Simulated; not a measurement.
# Reflectivity of NaF

Villiaumite (NaF), cubic, space group Fm3̄m (No. 225); a = 4.620 Å. The run used LDA, for independent particles, on a mesh of 12 × 12 × 12 k-points with the bands interpolated in between, with Gaussian lines of 0.17 eV full width. The curve follows from the dielectric function.

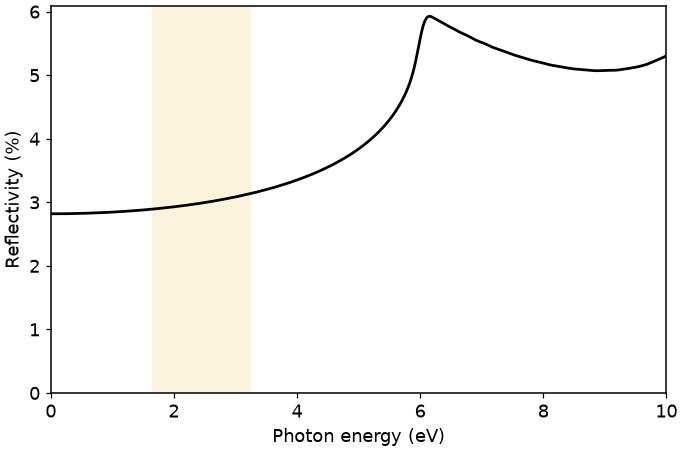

At normal incidence a surface in air reflects 2.9 % of light of 2.0 eV. In the range shown reflectivity peaks at 6.2 eV with 6 %. Visible light is shaded. All of it lies below the calculated gap, so a perfect crystal would be colourless at this level.

Excitons, which would raise the index near the gap, are left out. Local fields are left out too. Since LDA tends to underestimate gaps, a measured index is probably lower.

Measured cost: 2.9 s on 4 threads of Arm Neoverse V2, shared host (SCF, optical response and bands, LDA, NaF, 2 atoms, k-mesh 8×8×8, cutoff 420 eV, dense mesh 12×12×12).
